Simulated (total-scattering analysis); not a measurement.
# Coordination and bond angles in liquid Pt

Liquid Pt at 2200 K, in a periodic box of 600 atoms; classical molecular dynamics, EAM universal-3 functions (Foiles, Baskes and Daw, Phys. Rev. B 33, 7983 (1986)). The density is 21.06 g/cm³, the mean pressure 15.1 GPa. All curves are averages over 8.0 ps. How it was made: 600 atoms placed at random at 19.1 g/cm³, melted at 2760 K for 8 ps, cooled at 100 K/ps.

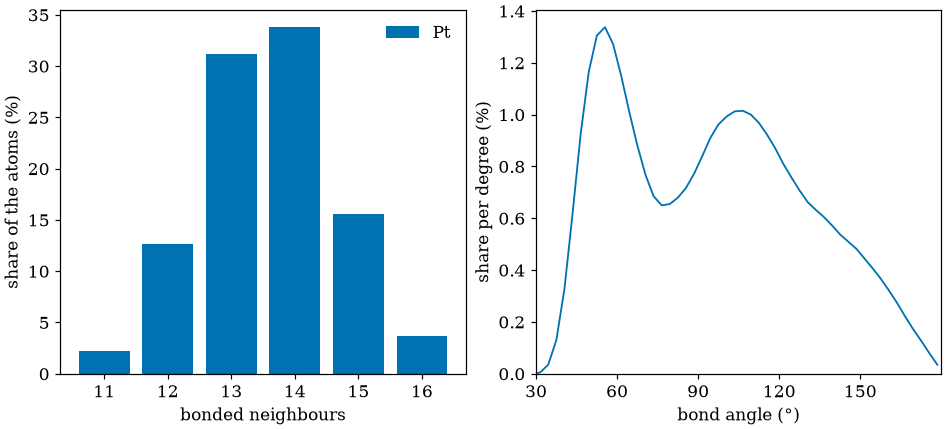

Two atoms count as bonded up to 3.74 Å for Pt–Pt, the first minimum of their pair function. Pt atoms have 13 or 14 neighbours about equally often (31 and 34 %; 13.59 on average). The angles between two bonds at an atom cluster around 55° and 105°. An angle near 60° belongs to three atoms that are all neighbours of one another, as in dense packings.

Unless a measurement is named, the values are calculated.

Measured cost: 9.8 s on 1 thread of Arm Neoverse V1, shared host (LAMMPS, dynamics of 14375 steps in all, Pt, 600 atoms).
